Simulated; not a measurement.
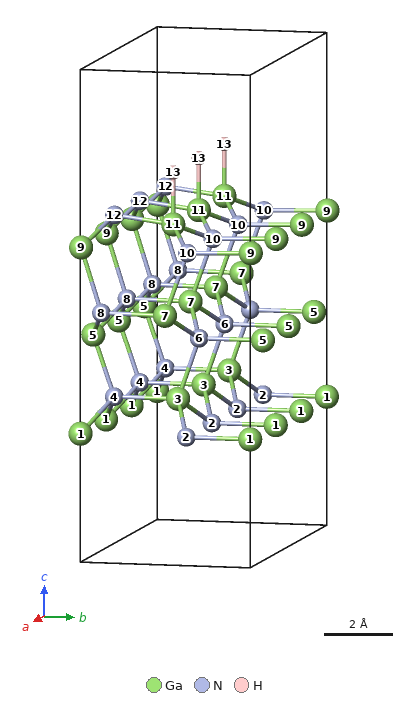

**Figure 1.** The input geometry (ball-and-stick view of the 3 × 1 repeat of the cell, with the vacuum cut short, seen slightly off an axis; atoms are numbered from 1 in the order of the input). An atom can appear more than once, as a periodic image.

## Geometry relaxation, with input and output: Ga$_{6}$HN$_{6}$ (part 1 of 3)

System: Ga$_{6}$HN$_{6}$ (slab, 13 atoms in the cell).
Method: DFT LDA, scalar-relativistic, plane waves, PAW, spin-polarised.

The structure derives from an entry of the Crystallography Open Database. The input holds or restrains some coordinates. Forces given for the steps count only the free coordinates. Figures and captions count atoms from 1; the log counts them from 0 in places.

**Input file**
```yaml
crystal:
  lattice:
    - [3.1518084796, 0.0, 0.0]
    - [0.0, 5.1384146542, 0.0]
    - [0.0, 0.0, 25.3689411595]
  atoms:
    - { symbol: Ga, position: [0.0, 0.0007033889, 0.3350553713] }
    - { symbol: "N", position: [0.0, 0.6242966111, 0.3350553713] }
    - { symbol: Ga, position: [0.5, 0.5007033889, 0.3709200427] }
    - { symbol: "N", position: [0.5, 0.1242966111, 0.3709200427] }
    - { symbol: Ga, position: [0.5, 0.0007033889, 0.4426493853] }
    - { symbol: "N", position: [0.5, 0.6242966111, 0.4426493853] }
    - { symbol: Ga, position: [0.0, 0.4983418316, 0.476354344] }
    - { symbol: "N", position: [0.0, 0.1234203549, 0.4772880425] }
    - { symbol: Ga, position: [0.0, 0.004238171, 0.5530117202] }
    - { symbol: "N", position: [0.0, 0.6298729018, 0.5506603759] }
    - { symbol: Ga, position: [0.5, 0.4718826097, 0.5748996638] }
    - { symbol: "N", position: [0.5, 0.1254097116, 0.5836370252] }
    - { symbol: H, position: [0.5, 0.4718826097, 0.6356691535], spin: 1.0 }
basis:
  ecutwfc: 420
kpoints:
  mp_grid: { grid: [8, 5, 1] }
hamiltonian:
  xc: lda
scf:
  occupations: { method: gaussian, width: 0.05 }
output:
  forces: true
  eigenvalues: true
  populations: true
  write_density: true
  write_potential: true
  elf: true
  volumetric_format: npy
magnetization:
  spin_polarized: true
relax:
  adjacent_minimum: "off"
  f_tol: 0.03
  max_steps: 70
  constraints: [{ sites: [0, 1, 2, 3, 4, 5] }]
efield:
  axis: 3
  dipole_correction: true
```

Launch command:
```bash
dft run input.yaml --threads 2 --pin off --max-ram 5120MiB --backend cpu --events-out ev --progress --plain --runs-dir out
```

**What the program printed**
```
Engine: dft, x86_64-unknown-linux-gnu
Pseudopotentials: kind: paw
Pseudopotential: Ga, paw, valence charge 13, recommended cutoff 420 eV (normal), Ga.paw
Pseudopotential: N, paw, valence charge 5, recommended cutoff 420 eV (normal), N.paw
Pseudopotential: H, paw, valence charge 1, recommended cutoff 420 eV (normal), H.paw
Functional definition: SPW92
  exchange = slater_x
  correlation = pw_c
Crystal: 13 atoms, lattice volume = 410.858 Å³
Basis set: ecut = 420 eV, 8035 PW (Γ)
Bands: 68, of which v1, the nominal top of the filled ones, is band 55 counted from 1 (54 counted from 0)
Symmetry: 2 space group operations
k-points: 15 of 40 (time reversal used)
Non-local potential: Ga, projectors of the file, l = 0: 2, l = 1: 2, l = 2: 3, l = 3: 1
Non-local potential: N, projectors of the file, l = 0: 2, l = 1: 2, l = 2: 1
Non-local potential: H, projectors of the file, l = 0: 2, l = 1: 1
PAW form: soft (Blöchl's): semilocal exchange-correlation on the pseudo side does not see the compensation charge
PAW frozen core: Ga, regenerated for the run's functional, and the local potential with it (the file was generated under x = pbe(κ = 0.804, μ = 0.2195149727645171), c = pbe(β = 0.06672455060314922))
PAW frozen core: N, regenerated for the run's functional, and the local potential with it (the file was generated under x = pbe(κ = 0.804, μ = 0.2195149727645171), c = pbe(β = 0.06672455060314922))
PAW one-centre angular grid: Ga, 590 points (default); XC on 64 Gauss nodes
PAW one-centre angular grid: N, 110 points (default); XC on 64 Gauss nodes
PAW one-centre angular grid: H, 110 points (default); XC on 64 Gauss nodes
Initial density: superposition of atomic densities (neutral atoms: chi_scale 0, normalization atom)
Starting moments: Σ|m| = 1 μB on 1 of 13 sites
Initial wavefunctions: pseudopotential atomic-orbital guess
Functional: x = slater, c = lda
SCF iter   1: F=—  HF=-24514.550389 eV  |F-HF|=—  |Δ(HF+E_count)|=         —  Δρ=4.75e-2 (↑4.75e-2 ↓4.50e-2)  dr2=4.53e1  dr2_m=5.35e-2  M=1.000 μB ∫|m|=1.003 μB  β_m=0.30  ethr=3.10e-3  p=-0.000 e·Å  D=-3.61e-7 V/Å  ΔV_dip=0.00 eV  dr2_dipole=1.53e-2  V_vac-E_F(+/−)=9.32/9.32 eV  ⟨swp⟩=6.4  Hψ=8593  notcnv=0  defer=65
efield: sawtooth ramp at fractional position 0.9354 (placed from the atoms, in the widest stretch of the axis that holds none; the zero of the levels goes with the place), width 0.1000; the density the first Hamiltonian is built on has a dipole p = -0.000 e·Å; the dipole correction subtracts the counter field D = -3.61e-7 V/Å, which shifts the + side's vacuum level by +0.00 eV against the − side's; the planar-averaged density in the ramp window peaks in size at 1.1e-5 e/Å³
preconditioner: auto → Resta (q_TF=auto, 2.187 Å⁻¹)  ε∞=2.4  [insulator: Δε(μ)=1.262 eV  Ē_g=15.920 eV  σ=0.050 eV  W_gap=1.00  n_scr=60 (ndim 8)  ℏωp=19.1 eV  f_vac=0.607  D(μ)=0.00/eV (n_scr^D=0)  ε∞_Penn≈2.4  vacuum switching on, ρ_ref=1.8e-2 e/Å³]
spin=Collinear: Resta preconditioning applied to the charge; magnetization (m = ρ↑ − ρ↓) channel mixes plain (no charge-response kernel on spin).
SCF iter   2: F=—  HF=-24503.358730 eV  |F-HF|=—  |Δ(HF+E_count)|=    1.12e1  Δρ=1.79e-2 (↑1.79e-2 ↓1.75e-2)  dr2=5.23e0  dr2_m=1.23e-1  M=1.000 μB ∫|m|=1.008 μB  β_m=0.30  ethr=3.10e-3  p=-0.031 e·Å  D=-1.35e-2 V/Å  ΔV_dip=0.34 eV  dr2_dipole=1.36e-2  V_vac-E_F(+/−)=7.50/7.16 eV  ⟨swp⟩=3.5  Hψ=4589  notcnv=0  defer=187  κ⁻¹=1.0e0(r=1)
SCF iter   3: F=—  HF=-24502.184380 eV  |F-HF|=—  |Δ(HF+E_count)|=    1.17e0  Δρ=1.28e-2 (↑9.84e-3 ↓1.28e-2)  dr2=8.86e-1  dr2_m=1.16e-1  M=0.999 μB ∫|m|=1.013 μB  β_m=0.30  ethr=3.10e-3  p=-0.077 e·Å  D=-3.40e-2 V/Å  ΔV_dip=0.86 eV  dr2_dipole=7.70e-5  V_vac-E_F(+/−)=6.72/5.86 eV  ⟨swp⟩=2.7  Hψ=3021  notcnv=0  defer=200  κ⁻¹=1.5e-2(r=2)
SCF iter   4: F=—  HF=-24502.049419 eV  |F-HF|=—  |Δ(HF+E_count)|=   1.35e-1  Δρ=5.84e-3 (↑5.42e-3 ↓5.84e-3)  dr2=1.96e-1  dr2_m=5.21e-2  M=1.000 μB ∫|m|=1.017 μB  β_m=0.30  ethr=8.13e-4  p=-0.085 e·Å  D=-3.74e-2 V/Å  ΔV_dip=0.95 eV  dr2_dipole=1.10e-3  V_vac-E_F(+/−)=6.60/5.65 eV  ⟨swp⟩=2.8  Hψ=2951  notcnv=0  defer=200  κ⁻¹=5.1e-3(r=3)
SCF iter   5: F=—  HF=-24502.037713 eV  |F-HF|=—  |Δ(HF+E_count)|=   1.17e-2  Δρ=3.75e-3 (↑3.21e-3 ↓3.75e-3)  dr2=2.29e-2  dr2_m=3.80e-2  M=0.994 μB ∫|m|=1.015 μB  β_m=0.30  ethr=1.80e-4  p=-0.075 e·Å  D=-3.30e-2 V/Å  ΔV_dip=0.84 eV  dr2_dipole=5.39e-4  V_vac-E_F(+/−)=6.27/5.43 eV  ⟨swp⟩=2.6  Hψ=2802  notcnv=0  defer=200  κ⁻¹=1.9e-3(r=4)
SCF iter   6: F=—  HF=-24502.054506 eV  |F-HF|=—  |Δ(HF+E_count)|=   1.68e-2  Δρ=2.69e-3 (↑2.54e-3 ↓2.69e-3)  dr2=6.62e-3  dr2_m=2.45e-2  M=0.999 μB ∫|m|=1.025 μB  β_m=0.30  ethr=2.10e-5  p=-0.081 e·Å  D=-3.56e-2 V/Å  ΔV_dip=0.90 eV  dr2_dipole=5.71e-4  V_vac-E_F(+/−)=6.28/5.38 eV  ⟨swp⟩=2.2  Hψ=3340  notcnv=0  defer=200  κ⁻¹=5.0e-4(r=5)
SCF iter   7: F=—  HF=-24502.065433 eV  |F-HF|=—  |Δ(HF+E_count)|=   1.09e-2  Δρ=2.25e-3 (↑2.01e-3 ↓2.25e-3)  dr2=3.57e-3  dr2_m=1.64e-2  M=0.996 μB ∫|m|=1.026 μB  β_m=1.20  ethr=6.07e-6  p=-0.077 e·Å  D=-3.38e-2 V/Å  ΔV_dip=0.86 eV  dr2_dipole=2.58e-4  V_vac-E_F(+/−)=6.25/5.39 eV  ⟨swp⟩=2.2  Hψ=2904  notcnv=0  defer=199
Mixer restart at iter 7: flushing history
spin-set hold released at iteration 7 (site moments contracting): the magnetisation degrees of freedom join the quasi-Newton model from the next iteration; the mixer history was flushed
SCF iter   8: F=—  HF=-24502.083919 eV  |F-HF|=—  |Δ(HF+E_count)|=   1.85e-2  Δρ=1.42e-3 (↑4.00e-4 ↓1.42e-3)  dr2=2.02e-2  dr2_m=1.62e-3  M=0.995 μB ∫|m|=1.038 μB  β_m=1.20  ethr=3.28e-6  p=-0.081 e·Å  D=-3.58e-2 V/Å  ΔV_dip=0.91 eV  dr2_dipole=9.15e-4  V_vac-E_F(+/−)=6.29/5.38 eV  ⟨swp⟩=3.0  Hψ=3820  notcnv=0  defer=199  κ⁻¹=1.0e0(r=1)
density mixer auto → broyden: gapped, with many states about μ (density of states about μ 0.52 of a free-electron gas's, 60 screened modes)
SCF iter   9: F=—  HF=-24502.082808 eV  |F-HF|=—  |Δ(HF+E_count)|=   1.11e-3  Δρ=9.07e-4 (↑4.44e-4 ↓9.07e-4)  dr2=1.10e-2  dr2_m=4.40e-4  M=0.997 μB ∫|m|=1.042 μB  β_m=1.20  ethr=3.28e-6  p=-0.085 e·Å  D=-3.76e-2 V/Å  ΔV_dip=0.96 eV  dr2_dipole=1.30e-4  V_vac-E_F(+/−)=6.33/5.37 eV  ⟨swp⟩=1.9  Hψ=2356  notcnv=0  defer=203  κ⁻¹=1.2e-1(r=2)
SCF iter  10: F=—  HF=-24502.082296 eV  |F-HF|=—  |Δ(HF+E_count)|=   5.12e-4  Δρ=3.43e-4 (↑2.77e-4 ↓3.43e-4)  dr2=2.88e-3  dr2_m=3.30e-5  M=0.995 μB ∫|m|=1.041 μB  β_m=1.20  ethr=3.28e-6  p=-0.085 e·Å  D=-3.76e-2 V/Å  ΔV_dip=0.95 eV  dr2_dipole=6.32e-4  V_vac-E_F(+/−)=6.34/5.38 eV  ⟨swp⟩=2.1  Hψ=2353  notcnv=0  defer=203  κ⁻¹=9.1e-2(r=3)
SCF iter  11: F=—  HF=-24502.082489 eV  |F-HF|=—  |Δ(HF+E_count)|=   1.93e-4  Δρ=1.88e-4 (↑1.85e-4 ↓1.88e-4)  dr2=4.93e-4  dr2_m=1.11e-6  M=0.998 μB ∫|m|=1.045 μB  β_m=1.20  ethr=2.64e-6  p=-0.089 e·Å  D=-3.93e-2 V/Å  ΔV_dip=1.00 eV  dr2_dipole=1.46e-5  V_vac-E_F(+/−)=6.36/5.36 eV  ⟨swp⟩=1.5  Hψ=1964  notcnv=0  defer=203  κ⁻¹=6.6e-3(r=4)
SCF iter  12: F=—  HF=-24502.082846 eV  |F-HF|=—  |Δ(HF+E_count)|=   3.57e-4  Δρ=8.58e-5 (↑8.58e-5 ↓8.09e-5)  dr2=8.88e-5  dr2_m=7.58e-7  M=0.998 μB ∫|m|=1.045 μB  β_m=1.20  ethr=4.52e-7  p=-0.089 e·Å  D=-3.91e-2 V/Å  ΔV_dip=0.99 eV  dr2_dipole=3.49e-6  V_vac-E_F(+/−)=6.35/5.36 eV  ⟨swp⟩=2.0  Hψ=2943  notcnv=0  defer=203  κ⁻¹=1.4e-3(r=5)
SCF iter  13: F=—  HF=-24502.082930 eV  |F-HF|=—  |Δ(HF+E_count)|=   8.36e-5  Δρ=4.54e-5 (↑3.35e-5 ↓4.54e-5)  dr2=1.77e-5  dr2_m=3.44e-7  M=0.998 μB ∫|m|=1.045 μB  β_m=1.20  ethr=2.06e-8  p=-0.088 e·Å  D=-3.89e-2 V/Å  ΔV_dip=0.99 eV  dr2_dipole=4.13e-7  V_vac-E_F(+/−)=6.35/5.36 eV  ⟨swp⟩=24.4  Hψ=23938  notcnv=0  κ⁻¹=2.9e-4(r=6)
iter 14 did not close the SCF: its close was put off for the exchange–correlation potential of the local minority spin (scf_convergence_deferred on its scf_iter line)
SCF iter  14: F=-24502.082935 eV  HF=-24502.082935 eV  |F-HF|=4.06e-7  |Δ(HF+E_count)|=   5.01e-6  Δρ=1.64e-5 (↑1.64e-5 ↓1.56e-5)  dr2=2.60e-6  dr2_m=2.78e-8  M=0.998 μB ∫|m|=1.045 μB  β_m=1.20  ethr=1.63e-8  p=-0.088 e·Å  D=-3.89e-2 V/Å  ΔV_dip=0.99 eV  dr2_dipole=3.54e-8  V_vac-E_F(+/−)=6.34/5.36 eV  ⟨swp⟩=14.8  Hψ=18547  notcnv=0  κ⁻¹=1.0e-4(r=7)
iter 15 did not close the SCF: its close was put off for an unfilled level that stood over its bar (scf_convergence_deferred on its scf_iter line)
SCF iter  15: F=-24502.082936 eV  HF=-24502.082936 eV  |F-HF|=9.59e-8  |Δ(HF+E_count)|=   6.65e-7  Δρ=5.51e-6 (↑5.33e-6 ↓5.51e-6)  dr2=3.39e-7  dr2_m=3.70e-9  M=0.998 μB ∫|m|=1.046 μB  β_m=1.20  ethr=2.38e-9  p=-0.088 e·Å  D=-3.89e-2 V/Å  ΔV_dip=0.99 eV  dr2_dipole=4.98e-9  V_vac-E_F(+/−)=6.34/5.36 eV  ⟨swp⟩=10.9  Hψ=17160  notcnv=0  κ⁻¹=1.1e-5(r=8)
SCF iter  16: F=-24502.082936 eV  HF=-24502.082936 eV  |F-HF|=5.62e-8  |Δ(HF+E_count)|=   1.24e-7  Δρ=2.87e-6 (↑2.73e-6 ↓2.87e-6)  dr2=6.74e-8  dr2_m=8.14e-10  M=0.998 μB ∫|m|=1.046 μB  ethr=3.11e-10  p=-0.088 e·Å  D=-3.89e-2 V/Å  ΔV_dip=0.99 eV  dr2_dipole=2.05e-10  V_vac-E_F(+/−)=6.34/5.36 eV  ⟨swp⟩=8.6  Hψ=15248  notcnv=0
SCF 1 converged in 16 iterations: F = -24502.082936 eV  dr2 = 6.74e-8
  greatest PAW one-centre occupation: 0.996 electrons in one spin orbital (limit 2), on the Ga atom at site 8 (counted from 0), in its partial waves of l = 2
relax step   1: F+E_penalty+E_count = -24502.08293586 eV  Δ(F+E_penalty+E_count) = +0.000e0 eV  max|allowed force component| = 1.464e0 eV/Å  Δτ_max = 0.0000 Å  (16 SCF iters, dr2 threshold 2.25e-5 eV, accepted)
Initial density: handed on by an earlier stage of this run
Starting moments: Σ|m| = 1 μB on 1 of 13 sites; this step starts from the density that it was given
Initial wavefunctions: those handed on with the density
iter 1 solved again at ethr=1.58e-4 eV; its pass at ethr=3.10e-3 eV (dr2=1.72e-1 eV) is discarded
SCF iter   1: F=—  HF=-24502.474218 eV  |F-HF|=—  |Δ(HF+E_count)|=         —  Δρ=6.65e-3 (↑3.96e-3 ↓6.65e-3)  dr2=1.73e-1  dr2_m=5.43e-2  M=0.962 μB ∫|m|=1.030 μB  β_m=1.20  ethr=1.58e-4  p=-0.088 e·Å  D=-3.89e-2 V/Å  ΔV_dip=0.99 eV  dr2_dipole=6.69e-3  V_vac-E_F(+/−)=6.43/5.44 eV  ⟨swp⟩=1.6  Hψ=7782  notcnv=0  defer=207
efield: sawtooth ramp at fractional position 0.9354 (handed on by an earlier solve), width 0.1000; the density the first Hamiltonian is built on has a dipole p = -0.088 e·Å; the dipole correction subtracts the counter field D = -3.89e-2 V/Å, which shifts the + side's vacuum level by +0.99 eV against the − side's; the planar-averaged density in the ramp window peaks in size at 1.2e-5 e/Å³
preconditioner: auto → LDOS  [metal: Δε(μ)=0.044 eV  Ē_g=15.972 eV  σ=0.050 eV  W_gap=0.47  n_scr=60 (ndim 8)  ℏωp=19.1 eV  f_vac=0.619  D(μ)=1.33/eV (n_scr^D=6)]
spin=Collinear: LDOS preconditioning applied to the charge; magnetization (m = ρ↑ − ρ↓) channel mixes plain (no charge-response kernel on spin).
SCF iter   2: F=—  HF=-24502.532250 eV  |F-HF|=—  |Δ(HF+E_count)|=   5.80e-2  Δρ=4.63e-3 (↑2.84e-3 ↓4.63e-3)  dr2=2.15e-1  dr2_m=5.23e-3  M=0.962 μB ∫|m|=1.021 μB  β_m=0.37  ethr=1.58e-4  p=-0.087 e·Å  D=-3.84e-2 V/Å  ΔV_dip=0.97 eV  dr2_dipole=1.47e-2  V_vac-E_F(+/−)=6.42/5.45 eV  ⟨swp⟩=2.5  Hψ=2953  notcnv=0  defer=207
density mixer auto → msr1: a metal under ldos (density of states about μ 0.59 of a free-electron gas's, 60 screened modes)
SCF iter   3: F=—  HF=-24502.513492 eV  |F-HF|=—  |Δ(HF+E_count)|=   1.88e-2  Δρ=3.22e-3 (↑2.07e-3 ↓3.22e-3)  dr2=1.22e-1  dr2_m=1.94e-3  M=0.973 μB ∫|m|=1.029 μB  β_m=0.69  ethr=1.58e-4  p=-0.092 e·Å  D=-4.05e-2 V/Å  ΔV_dip=1.03 eV  dr2_dipole=6.51e-3  V_vac-E_F(+/−)=6.47/5.44 eV  ⟨swp⟩=1.9  Hψ=1895  notcnv=0  defer=207
SCF iter   4: F=—  HF=-24502.491841 eV  |F-HF|=—  |Δ(HF+E_count)|=   2.17e-2  Δρ=6.89e-4 (↑6.89e-4 ↓5.55e-4)  dr2=3.07e-3  dr2_m=5.71e-4  M=0.987 μB ∫|m|=1.044 μB  β_m=0.79  ethr=1.12e-4  p=-0.105 e·Å  D=-4.63e-2 V/Å  ΔV_dip=1.17 eV  dr2_dipole=1.09e-4  V_vac-E_F(+/−)=6.57/5.40 eV  ⟨swp⟩=2.1  Hψ=2320  notcnv=0  defer=207
SCF iter   5: F=—  HF=-24502.494419 eV  |F-HF|=—  |Δ(HF+E_count)|=   2.58e-3  Δρ=3.31e-4 (↑2.76e-4 ↓3.31e-4)  dr2=6.47e-4  dr2_m=2.17e-4  M=0.985 μB ∫|m|=1.042 μB  β_m=0.76  ethr=2.81e-6  p=-0.103 e·Å  D=-4.53e-2 V/Å  ΔV_dip=1.15 eV  dr2_dipole=1.15e-6  V_vac-E_F(+/−)=6.58/5.42 eV  ⟨swp⟩=2.3  Hψ=3536  notcnv=0  defer=210
SCF iter   6: F=—  HF=-24502.494710 eV  |F-HF|=—  |Δ(HF+E_count)|=   2.91e-4  Δρ=1.76e-4 (↑1.02e-4 ↓1.76e-4)  dr2=1.79e-4  dr2_m=5.22e-5  M=0.984 μB ∫|m|=1.040 μB  β_m=0.79  ethr=5.93e-7  p=-0.104 e·Å  D=-4.57e-2 V/Å  ΔV_dip=1.16 eV  dr2_dipole=3.93e-8  V_vac-E_F(+/−)=6.57/5.41 eV  ⟨swp⟩=2.0  Hψ=3422  notcnv=0  defer=210
SCF iter   7: F=—  HF=-24502.494738 eV  |F-HF|=—  |Δ(HF+E_count)|=   2.78e-5  Δρ=7.93e-5 (↑4.23e-5 ↓7.93e-5)  dr2=1.07e-4  dr2_m=5.01e-6  M=0.983 μB ∫|m|=1.039 μB  β_m=0.74  ethr=1.65e-7  p=-0.103 e·Å  D=-4.52e-2 V/Å  ΔV_dip=1.15 eV  dr2_dipole=2.29e-5  V_vac-E_F(+/−)=6.57/5.42 eV  ⟨swp⟩=2.0  Hψ=3449  notcnv=0  defer=210
SCF iter   8: F=-24502.494693 eV  HF=-24502.494726 eV  |F-HF|=3.27e-5  |Δ(HF+E_count)|=   1.19e-5  Δρ=3.26e-5 (↑1.74e-5 ↓3.26e-5)  dr2=3.46e-5  dr2_m=6.07e-7  M=0.984 μB ∫|m|=1.039 μB  ethr=9.17e-8  p=-0.103 e·Å  D=-4.52e-2 V/Å  ΔV_dip=1.15 eV  dr2_dipole=9.41e-6  V_vac-E_F(+/−)=6.57/5.42 eV  ⟨swp⟩=21.6  Hψ=22578  notcnv=0
SCF 2 converged in 8 iterations: F = -24502.494693 eV  dr2 = 3.46e-5
```

The LDA relaxation behind this (13 atoms in its input) needed 4.4 min of wall time on 2 threads of Intel Xeon 6975P-C (Granite Rapids), with a peak memory of 1.2 GiB. The host was shared, so the time is rough. The program was a development build.
